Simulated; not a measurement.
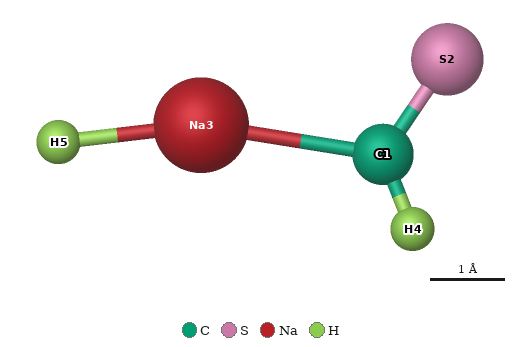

Fig. 1: The structure (ball-and-stick view, seen on its broad side; atoms are numbered from 1 in the order of the input). Sticks mark near contacts.

CH2NaS: single-point calculation

- system: CH2NaS, multiplicity 2
- method: UKS PBE-D4/def2-TZVPP

The geometry comes from this level: PBE0-D4/def2-TZVP.

What the program printed:
```
Functional definition: PBE
  name "PBE"
  cite "Perdew, Burke & Ernzerhof, Phys. Rev. Lett. 77, 3865 (1996) doi:10.1103/PhysRevLett.77.3865"
  parent pbe
  parameter kappa = 0.804
  parameter beta = 0.06672455060314922
  exchange = pbe_x(kappa = kappa, mu = beta*pi^2/3)
  correlation = pbe_c(beta = beta)
859 factors; their error is unknown
mean field evaluation 1: about -16296.0770 eV, gradient 5.0e1 eV
mean field evaluation 2: about -16234.9978 eV, gradient 9.5e1 eV
mean field evaluation 4: about -16284.7373 eV, gradient 3.3e1 eV
mean field evaluation 8: about -16308.8739 eV, gradient 6.8e0 eV
mean field evaluation 16: about -16309.5262 eV, gradient 8.0e-5 eV
mean field evaluation 32: about -16309.3491 eV, gradient 1.3e0 eV
mean field evaluation 64: about -16308.2370 eV, gradient 2.8e0 eV
mean field -16309.52619033 eV, -599.3640325006 hartree, gradient 2.3e-5 eV, S^2 0.757118; 6 other end points of the search recorded, 0 dependent functions left out
reference -16309.52624483 eV, -599.3640345036 hartree; 18, 17 occupied and 115, 116 virtual orbitals, 859 factors
Total energy: -16309.59965241 eV, -599.3667321824 hartree
```

This output came from the following input.

Input file:
```yaml
crystal:
  periodic: [false, false, false]
  atoms:
    - {symbol: C, position_ang: [0.108461, 0.276908, -0.247356]}
    - {symbol: S, position_ang: [-0.055846, 1.678705, 0.442399]}
    - {symbol: Na, position_ang: [1.798610, -1.233685, 0.824625]}
    - {symbol: H, position_ang: [-0.452223, -0.052931, -1.128831]}
    - {symbol: H, position_ang: [2.958738, -2.746125, 1.262973]}
basis:
  gaussian: {orbitals: def2-TZVPP}
magnetization: {spin_polarized: true, initial_magnetization: 1}
hamiltonian: {xc: pbe, dispersion: d4}
```

Run as:
```bash
dft run in.yaml --threads 2 --pin off --events-out ev --progress --plain --max-ram 4352MiB
```

Results in brief:

| quantity | value |
| --- | --- |
| outcome | converged |
| total energy | −16309.5997 eV |
| mean-field energy | −16309.5262 eV |
| dispersion energy | −0.0734 eV |
| ⟨S²⟩ | 0.757 |
| SCF solution under orbital rotations | stable |
| hardware | 2 threads of Arm Neoverse V2, 95 GiB of memory available, shared host |
| wall time | 9 s (CPU time 17 s) |
| peak memory | 0.27 GiB |
